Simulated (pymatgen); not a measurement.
# Diffraction lines of La₂Zr₂O₇

La₂Zr₂O₇ is cubic, space group Fd3̄m (No. 227). What is shown is a simulation from the crystal structure: neutrons of 1.909 Å, from 5° to 80°, kinematic theory, the atoms at rest. Lines under 0.5 % of the strongest are left out.

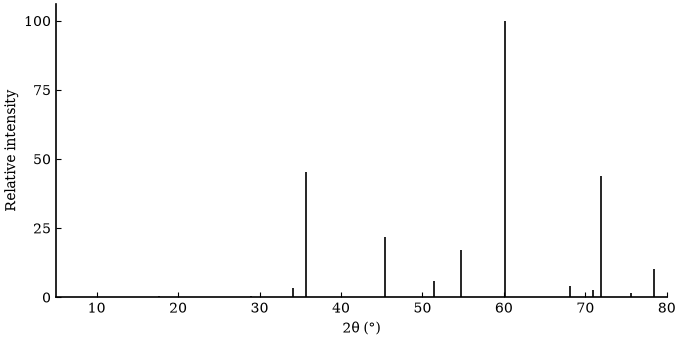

**Where would the line at 71.89° stand with neutrons of 2.4 Å?** The spacing stays at 1.626 Å, so sin θ = 2.4 / (2 × 1.626) = 0.7380 and 2θ = 95.1°.

**Which spacing of lattice planes gives the strongest line?** d = λ / (2 sin θ) = 1.9090 / (2 × sin 30.040°) = 1.907 Å; the planes are (440).

**The line at 71.89° is (622). How long is the edge of the cubic cell?** a = d√44 = 1.626 × 6.633 = 10.79 Å.

Measured cost: 3.9 s on 1 thread of AMD EPYC 7R43 (Zen 3), shared host (pymatgen, neutron powder pattern, La2Zr2O7).
